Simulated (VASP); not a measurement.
# HfO2: structure and properties in VASP, part 3 of 8

Wanted: the relaxed cell of HfO2 and its properties. The start is a cell from a database of measured crystal structures.

VASP 6.6.1, plane waves and PAW; the level of theory is named at each step.

So far, gap on the k-mesh (eV): step 2 (relaxing cell and atoms (LDA)) 3.99.

### Step 5. Band structure (LDA)

Level of this step: LDA; plane waves and PAW (Hf_pv, O) (VASP).

Levels along the symmetry lines show where the bands peak and cross; KPOINTS_OPT computes them in the converged potential.

The input, INCAR:

```
SYSTEM = HfO2
PREC = Accurate
ENCUT = 520
EDIFF = 1E-06
NELM = 100
ISMEAR = 0
SIGMA = 0.05
LREAL = .FALSE.
ALGO = Normal
GGA = CA
NBANDS = 72
LASPH = .TRUE.
LORBIT = 11
LWAVE = .FALSE.
LCHARG = .FALSE.
KPAR = 8
```

The input, POSCAR:

```
HfO2
1.0
    5.0336813413      0.0000000000     -0.0097849108
    0.0000000000      5.1235478694      0.0000000000
   -0.8545688471      0.0000000000      5.1268384580
Hf O
4 8
Direct
    0.2778888584      0.0425467018      0.2080372774
    0.7221111416      0.5425467018      0.2919627226
    0.7221111416      0.9574532982      0.7919627226
    0.2778888584      0.4574532982      0.7080372774
    0.4463862549      0.7584811642      0.4815818632
    0.5536137451      0.2584811642      0.0184181368
    0.5536137451      0.2415188358      0.5184181368
    0.4463862549      0.7415188358      0.9815818632
    0.0728063666      0.3405070174      0.3380925450
    0.9271936334      0.8405070174      0.1619074550
    0.9271936334      0.6594929826      0.6619074550
    0.0728063666      0.1594929826      0.8380925450
```

The input, KPOINTS:

```
Automatic mesh
0
Gamma
5 5 5
0 0 0
```

The input, KPOINTS_OPT:

```
Line mode
12
Line-mode
Reciprocal
  0.00000000   0.00000000   0.00000000 GAMMA
  0.00000000   0.00000000   0.50000000 Y

  0.00000000   0.00000000   0.50000000 Y
 -0.43139056   0.00000000   0.57409106 H

 -0.43139056   0.00000000   0.57409106 H
 -0.50000000   0.00000000   0.50000000 C

 -0.50000000   0.00000000   0.50000000 C
 -0.50000000   0.50000000   0.50000000 E

 -0.50000000   0.50000000   0.50000000 E
 -0.56860944   0.50000000   0.42590894 M1

 -0.56860944   0.50000000   0.42590894 M1
 -0.50000000   0.50000000   0.00000000 A

 -0.50000000   0.50000000   0.00000000 A
 -0.50000000   0.00000000   0.00000000 X

 -0.50000000   0.00000000   0.00000000 X
 -0.56860944   0.00000000   0.42590894 H1

 -0.43139056   0.50000000   0.57409106 M
  0.00000000   0.50000000   0.50000000 D

  0.00000000   0.50000000   0.50000000 D
  0.00000000   0.50000000   0.00000000 Z

  0.00000000   0.00000000   0.50000000 Y
  0.00000000   0.50000000   0.50000000 D
```

The projector-augmented-wave data sets are Hf_pv and O (LDA family, release 64).

Launch:

```console
$ mpirun -np 8 vasp_std
```

The log of the run:

```text
[... set-up lines as in an earlier step ...]
 entering main loop
       N       E                     dE             d eps       ncg     rms          rms(c)
DAV:   1     0.501566237238E+03    0.50157E+03   -0.48047E+04  5616   0.123E+03
DAV:   2    -0.120372749414E+03   -0.62194E+03   -0.59083E+03  6528   0.344E+02
DAV:   3    -0.153563065642E+03   -0.33190E+02   -0.32949E+02  6808   0.699E+01
DAV:   4    -0.153880249878E+03   -0.31718E+00   -0.31696E+00  6552   0.715E+00
DAV:   5    -0.153884553264E+03   -0.43034E-02   -0.43031E-02  7024   0.778E-01    0.121E+02
DAV:   6    -0.133652323288E+03    0.20232E+02   -0.53674E+01  6008   0.322E+01    0.949E+01
DAV:   7    -0.133115423567E+03    0.53690E+00   -0.44267E+00  6504   0.832E+00    0.514E+01
DAV:   8    -0.133025429205E+03    0.89994E-01   -0.37341E-01  6504   0.299E+00    0.138E+01
DAV:   9    -0.132974649002E+03    0.50780E-01   -0.15531E-01  6232   0.167E+00    0.689E+00
DAV:  10    -0.132972087519E+03    0.25615E-02   -0.78644E-03  6848   0.405E-01    0.160E+00
DAV:  11    -0.132972106607E+03   -0.19088E-04   -0.10607E-03  6840   0.131E-01    0.379E-01
DAV:  12    -0.132972111919E+03   -0.53124E-05   -0.28663E-05  7288   0.330E-02    0.294E-02
DAV:  13    -0.132972110513E+03    0.14059E-05   -0.67629E-06  6520   0.154E-02    0.577E-02
DAV:  14    -0.132972110326E+03    0.18692E-06   -0.24427E-06  5792   0.695E-03
   1 F= -.13297211E+03 E0= -.13297211E+03  d E =-.930512E-18
 Start KPOINTS_OPT (optional k-point list driver)
k-point batch [1-39\132]
       N       E                     dE             ncg
DAV:   1    -0.685975970327E+04   -0.72846E+05     5616
DAV:   2    -0.298461030563E+05   -0.22986E+05     6432
DAV:   3    -0.311611224351E+05   -0.13150E+04     6752
DAV:   4    -0.311779740058E+05   -0.16852E+02     6920
DAV:   5    -0.311783055144E+05   -0.33151E+00     7192
DAV:   6    -0.311783142137E+05   -0.86993E-02     7056
DAV:   7    -0.311783144753E+05   -0.26154E-03     7304
DAV:   8    -0.311783144858E+05   -0.10520E-04     5712
DAV:   9    -0.311783144862E+05   -0.44710E-06     4768
[...]
k-point batch [118-132\132]
       N       E                     dE             ncg
DAV:   1     0.515910445564E+05   -0.31027E+05     2160
DAV:   2     0.427678829336E+05   -0.88232E+04     2480
DAV:   3     0.422618073270E+05   -0.50608E+03     2600
DAV:   4     0.422554100406E+05   -0.63973E+01     2640
DAV:   5     0.422552896573E+05   -0.12038E+00     2808
DAV:   6     0.422552866298E+05   -0.30275E-02     2704
DAV:   7     0.422552865310E+05   -0.98761E-04     2832
DAV:   8     0.422552865281E+05   -0.29673E-05     2232
DAV:   9     0.422552865279E+05   -0.15179E-06     1808
```

Run time: 88 s. Hardware: 8 MPI ranks of Intel Xeon 6975P-C (Granite Rapids), shared host; peak memory 4.6 GiB.

OUTCAR, selected parts (step 5):

```text
   k-points           NKPTS =     39   k-points in BZ     NKDIM =     39   number of bands    NBANDS=     72

   NELECT =      88.0000    total number of electrons

 E-fermi :   3.5165

 k-point     1 :       0.0000    0.0000    0.0000
  band No.  band energies     occupation
    ...
     40       2.1694      2.00000
     41       2.5643      2.00000
     42       2.7216      2.00000
     43       3.0422      2.00000
     44       3.2288      2.00000
     45       7.6213      0.00000
     46       8.3574      0.00000
     47       8.4517      0.00000
     48       8.7519      0.00000
     49       8.9720      0.00000
    ...

  Total        0.0503643      0.0801393      0.0358533      0.0000000      0.0000000     -0.0268457
  in kB        0.6104757      0.9713838      0.4345842      0.0000000      0.0000000     -0.3254016
  external PRESSURE =       0.6721479 kB  Pullay stress =       0.0000000 kB

 POSITION                                       TOTAL-FORCE (eV/Angst)
 -----------------------------------------------------------------------------------
      1.22102      0.21799      1.06385        -0.004560      0.001092     -0.004646
      3.38538      2.77976      1.48978         0.004560      0.001092      0.004646
      2.95809      4.90556      4.05320         0.004560     -0.001092      0.004646
      0.79374      2.34378      3.62727        -0.004560     -0.001092     -0.004646
      1.83542      3.88611      2.46462        -0.005150     -0.002992      0.005059
      2.77098      1.32434      0.08901         0.005150     -0.002992     -0.005059
      2.34369      1.23743      2.65243         0.005150      0.002992     -0.005059
      1.40814      3.79921      5.02804        -0.005150      0.002992      0.005059
      0.07756      1.74460      1.73263        -0.002055     -0.002406     -0.006931
      4.52884      4.30638      0.82100         0.002055     -0.002406      0.006931
      4.10155      3.37894      3.38442         0.002055      0.002406      0.006931
     -0.34972      0.81717      4.29605        -0.002055      0.002406     -0.006931
 -----------------------------------------------------------------------------------
    total drift:                                0.000000     -0.000000     -0.000000

  FREE ENERGIE OF THE ION-ELECTRON SYSTEM (eV)
  ---------------------------------------------------
  free  energy   TOTEN  =      -132.9721103262 eV

  energy  without entropy=     -132.9721103262  energy(sigma->0) =     -132.97211033

[... 9 parts as in an earlier step ...]

[... 7 further parts left out ...]
```

Spin-orbit coupling is off here; with elements this heavy it splits and shifts levels by tenths of an eV or more.

Numbers from this step:

- SCF cycles: 14
- bands: 72
- Fermi energy: 3.517 eV
- pressure: 0.06721 GPa
- least gap on mesh and path: 3.928 eV
- least direct gap on mesh and path: 4.010 eV
- conduction bottom at k: -0.5, 0, 0
- least direct gap at k: -0.5187, 0, 0.1162

The electronic bands at the labelled points (eV, zero at the valence-band top; v1 is the highest filled band, c1 the lowest empty one):

```
    point     v4     v3     v2     v1    c1    c2    c3    c4
        Γ  -0.66  -0.51  -0.19   0.00  4.39  5.13  5.22  5.52
        Y  -0.89  -0.89  -0.50  -0.50  4.69  4.69  5.24  5.24
        H  -1.15  -0.72  -0.65  -0.32  4.21  4.45  5.41  5.59
        C  -1.05  -1.05  -0.47  -0.47  4.31  4.31  5.50  5.50
        E  -1.14  -1.14  -0.74  -0.74  4.53  4.53  5.25  5.25
       M1  -1.11  -1.11  -0.72  -0.72  4.55  4.55  5.29  5.29
        A  -1.01  -1.01  -0.65  -0.65  4.72  4.72  5.27  5.27
        X  -0.75  -0.66  -0.41  -0.10  3.93  5.11  5.30  5.31
       H1  -1.15  -0.72  -0.65  -0.32  4.21  4.45  5.41  5.59
jump to M  -1.11  -1.11  -0.72  -0.72  4.55  4.55  5.29  5.29
        D  -0.95  -0.95  -0.65  -0.65  4.89  4.89  5.12  5.12
        Z  -0.89  -0.89  -0.47  -0.47  4.98  4.98  5.61  5.61
jump to Y  -0.89  -0.89  -0.50  -0.50  4.69  4.69  5.24  5.24
        D  -0.95  -0.95  -0.65  -0.65  4.89  4.89  5.12  5.12
```

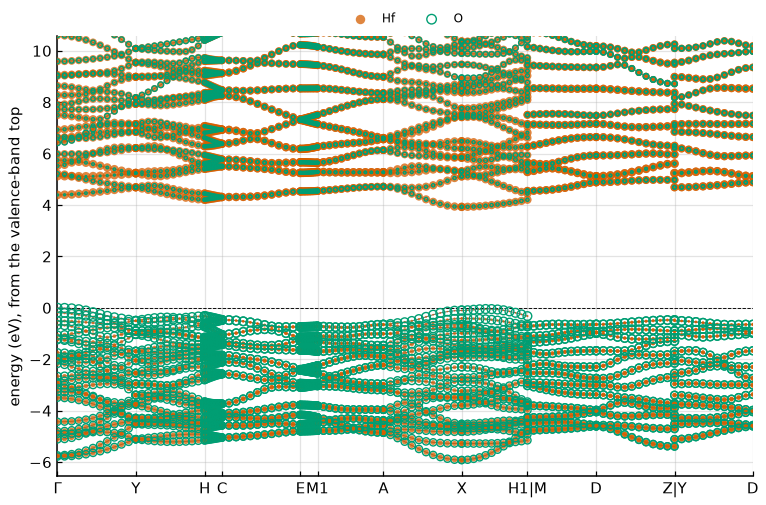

Electronic bands along the path; dots are coloured as in the legend, and their area grows with the weight.

The path lowers the gap by 0.06 eV against the mesh alone, so a band edge lies off the mesh.

### Step 6. Density of states (LDA)

A density of states needs more k-points than a total energy; ISMEAR = -5 takes tetrahedra, and LORBIT projects the states on the PAW spheres. The mesh is finer than in the run before.

Edit INCAR of step 5 so:

```diff
@@ -5,3 +5,3 @@
 NELM = 100
-ISMEAR = 0
+ISMEAR = -5
 SIGMA = 0.05
@@ -16 +16,2 @@
 KPAR = 8
+NEDOS = 2001
```

POSCAR is that of step 5.

The input, KPOINTS:

```
Automatic mesh
0
Gamma
7 7 7
0 0 0
```

Launch:

```console
$ mpirun -np 8 vasp_std
```

The log of the run:

```text
[... set-up lines as in an earlier step ...]
 entering main loop
       N       E                     dE             d eps       ncg     rms          rms(c)
DAV:   1     0.499329093126E+03    0.49933E+03   -0.48048E+04 14400   0.123E+03
DAV:   2    -0.120630504919E+03   -0.61996E+03   -0.59005E+03 16752   0.344E+02
DAV:   3    -0.153565394520E+03   -0.32935E+02   -0.32696E+02 17504   0.694E+01
DAV:   4    -0.153880308897E+03   -0.31491E+00   -0.31469E+00 16872   0.712E+00
DAV:   5    -0.153884551502E+03   -0.42426E-02   -0.42423E-02 17792   0.773E-01    0.121E+02
DAV:   6    -0.133650089643E+03    0.20234E+02   -0.53713E+01 15352   0.322E+01    0.949E+01
DAV:   7    -0.133115022181E+03    0.53507E+00   -0.44427E+00 16648   0.833E+00    0.514E+01
DAV:   8    -0.133025557869E+03    0.89464E-01   -0.37595E-01 16648   0.299E+00    0.138E+01
DAV:   9    -0.132974691639E+03    0.50866E-01   -0.15637E-01 15992   0.167E+00    0.689E+00
DAV:  10    -0.132972101450E+03    0.25902E-02   -0.78863E-03 17504   0.406E-01    0.158E+00
DAV:  11    -0.132972123172E+03   -0.21722E-04   -0.10600E-03 17552   0.131E-01    0.366E-01
DAV:  12    -0.132972128296E+03   -0.51240E-05   -0.27909E-05 18688   0.325E-02    0.265E-02
DAV:  13    -0.132972127096E+03    0.11999E-05   -0.63653E-06 16808   0.151E-02    0.580E-02
DAV:  14    -0.132972126903E+03    0.19289E-06   -0.23547E-06 14856   0.683E-03
   1 F= -.13297213E+03 E0= -.13297213E+03  d E =0.000000E+00
```

Run time: 77 s. Hardware: 8 MPI ranks; peak memory 5.5 GiB.

From OUTCAR (step 6):

```text
   k-points           NKPTS =    100   k-points in BZ     NKDIM =    100   number of bands    NBANDS=     72

   NELECT =      88.0000    total number of electrons

 E-fermi :   3.2485

 k-point     2 :       0.1429    0.0000   -0.0000
  band No.  band energies     occupation
    ...
     40       2.2290      2.00000
     41       2.5222      2.00000
     42       2.6990      2.00000
     43       2.7950      2.00000
     44       3.2109      2.00000
     45       7.7468      0.00000
     46       7.9703      0.00000
     47       8.3978      0.00000
     48       8.7531      0.00000
     49       9.2133      0.00000
    ...

  Total        0.0497778      0.0797867      0.0360393      0.0000000      0.0000000     -0.0268700
  in kB        0.6033657      0.9671095      0.4368391      0.0000000      0.0000000     -0.3256961
  external PRESSURE =       0.6691048 kB  Pullay stress =       0.0000000 kB

 POSITION                                       TOTAL-FORCE (eV/Angst)
 -----------------------------------------------------------------------------------
      1.22102      0.21799      1.06385        -0.004563      0.001093     -0.004648
      3.38538      2.77976      1.48978         0.004563      0.001093      0.004648
      2.95809      4.90556      4.05320         0.004563     -0.001093      0.004648
      0.79374      2.34378      3.62727        -0.004563     -0.001093     -0.004648
      1.83542      3.88611      2.46462        -0.005157     -0.002994      0.005062
      2.77098      1.32434      0.08901         0.005157     -0.002994     -0.005062
      2.34369      1.23743      2.65243         0.005157      0.002994     -0.005062
      1.40814      3.79921      5.02804        -0.005157      0.002994      0.005062
      0.07756      1.74460      1.73263        -0.002056     -0.002416     -0.006934
      4.52884      4.30638      0.82100         0.002056     -0.002416      0.006934
      4.10155      3.37894      3.38442         0.002056      0.002416      0.006934
     -0.34972      0.81717      4.29605        -0.002056      0.002416     -0.006934
 -----------------------------------------------------------------------------------
    total drift:                                0.000000     -0.000000     -0.000000

  FREE ENERGIE OF THE ION-ELECTRON SYSTEM (eV)
  ---------------------------------------------------
  free  energy   TOTEN  =      -132.9721269031 eV

  energy  without entropy=     -132.9721269031  energy(sigma->0) =     -132.97212690

[... 10 parts as in an earlier step ...]

[... 6 further parts left out ...]
```

Numbers from this step:

```
irreducible k-points           : 100
Fermi energy                   : 3.248 eV
pressure                       : 0.06691 GPa
conduction bottom at k         : 0.4286, 0, 0
least direct gap at k          : 0.4286, 0, 0.1429
gap on the k-mesh              : 3.960 eV
least direct gap on the k-mesh : 4.017 eV
```

The density of states has structure finer than the step of the table below, so its rows give means over 1 eV, whole bins alone (the curve runs from -12.0 to 6.14 eV). Peaks (eV: height): total -4.2: 12.5, -2.2: 11.7, -1.7: 13.8, -0.8: 13.2; O p -2.3: 6.46, -2.2: 7.21, -1.7: 8.90, -0.8: 9.27; Hf d 4.8: 4.41, 5.2: 7.21, 5.4: 5.71, 5.9: 6.58; Hf p -4.2: 0.728, -3.8: 0.729, -1.7: 0.898, -1.0: 0.932; Hf s -5.2: 0.512, -4.2: 0.320, -4.0: 0.252, -3.5: 0.279.

States under -12.0 eV and over 6.1 eV are left out. The density of states by energy, zero at the valence-band top; means over each step; values in states/eV/cell:

```
energy (eV)  total    O p    Hf d     Hf p     Hf s      O s
         -7      0      0       0        0        0        0
         -6  0.489  0.219  0.0617  0.00853   0.0506  0.00224
         -5   7.29   3.49    1.25    0.286    0.382   0.0393
         -4   8.79   4.48    1.51    0.554    0.227   0.0518
         -3   7.71   4.36   0.990    0.499    0.175   0.0673
         -2   10.5   6.56    1.12    0.631    0.131   0.0573
         -1   11.3   7.79   0.636    0.698   0.0546   0.0250
          0   1.80   1.31  0.0432   0.0541  0.00386  0.00299
          1      0      0       0        0        0        0
          2      0      0       0        0        0        0
          3      0      0       0        0        0        0
          4  0.998  0.108   0.617   0.0169   0.0115  0.00235
          5   6.28  0.630    4.06    0.145   0.0523   0.0340
```

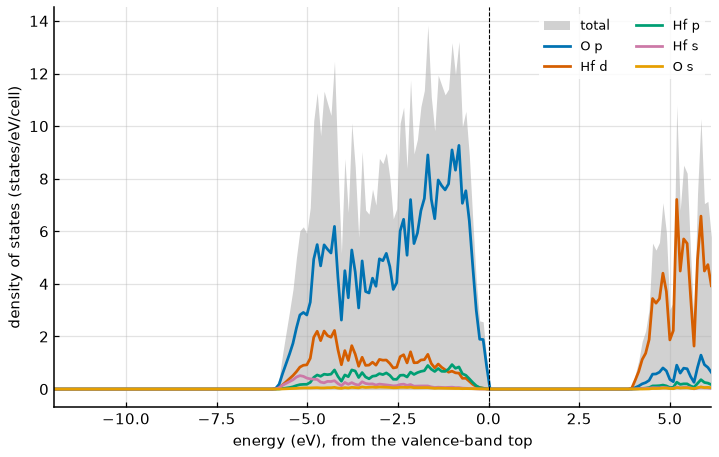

Density of states, plotted against energy.

The gap on this mesh is 3.96 eV. In the top eV of the valence band the largest shares in the PAW spheres are O p 71 % and Hf p 5 %; in the lowest eV of the conduction band, Hf d 62 % and O p 11 %. The rest lies in smaller channels or between the spheres.

(Continued in part 4 of 8.)

[Lines on the potential files, build, host, timing and source positions are cut from VASP's logs without a mark.]

[Logs are printed without paths, hosts, clocks, repeated set-up lines and the standing remarks that a program may print on its own settings, such as how far it seeks lower states.]

[Hosts, paths, dates, database ids (printed as entryN), source tags and the programs' standing remarks are cut or masked in the printed files.]

[A measured line is paired with the nearest computed mode of its activity, which favours agreement.]

[In band tables of VASP the shares of atoms and orbitals are scaled to a sum of 1 inside the atoms' spheres.]
